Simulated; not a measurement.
# Electron bands of AgCl

Chlorargyrite (AgCl) (space group Fm3̄m, No. 225), a = 5.354 Å. The bands below were computed with r²SCAN (a plane-wave cutoff of 500 eV and 8 × 8 × 8 k-points). Dots are the computed points. Zero is the top of the valence band.

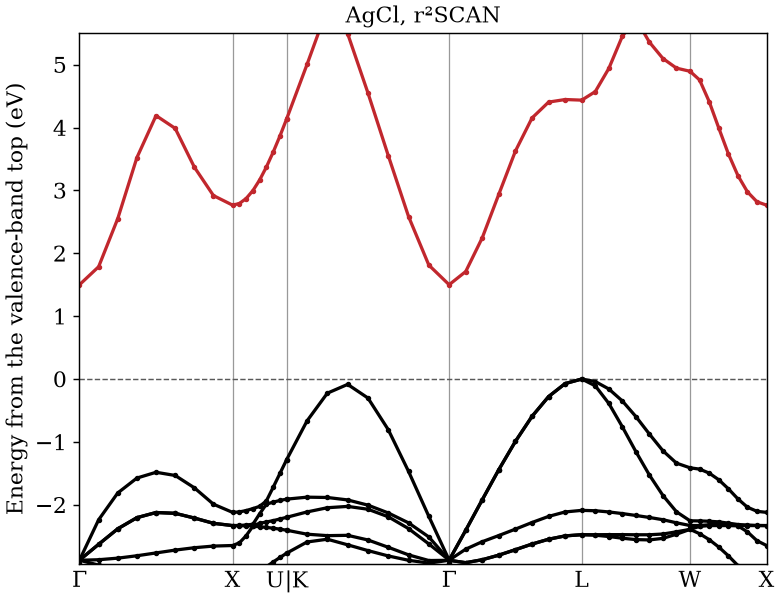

**Where on the path is the highest filled state?** At L.

**Where does the lowest empty state lie?** At Γ.

**Is the gap on this path direct, and how large is it?** Indirect, 1.50 eV; the smallest vertical gap is 4.00 eV.

The run leaves out spin–orbit coupling, which splits some of these bands by up to a few tenths of an eV.

Run times and hardware (r2SCAN, AgCl, 2 atoms, k-mesh 8×8×8, cutoff 500 eV), all on 2 threads of Arm Neoverse V2, shared host:

| run | dense mesh | wall time |
| --- | --- | --- |
| SCF | – | 1.6 s |
| SCF, dense-mesh levels and bands, from a saved state | 18×18×18 | 4.8 s |
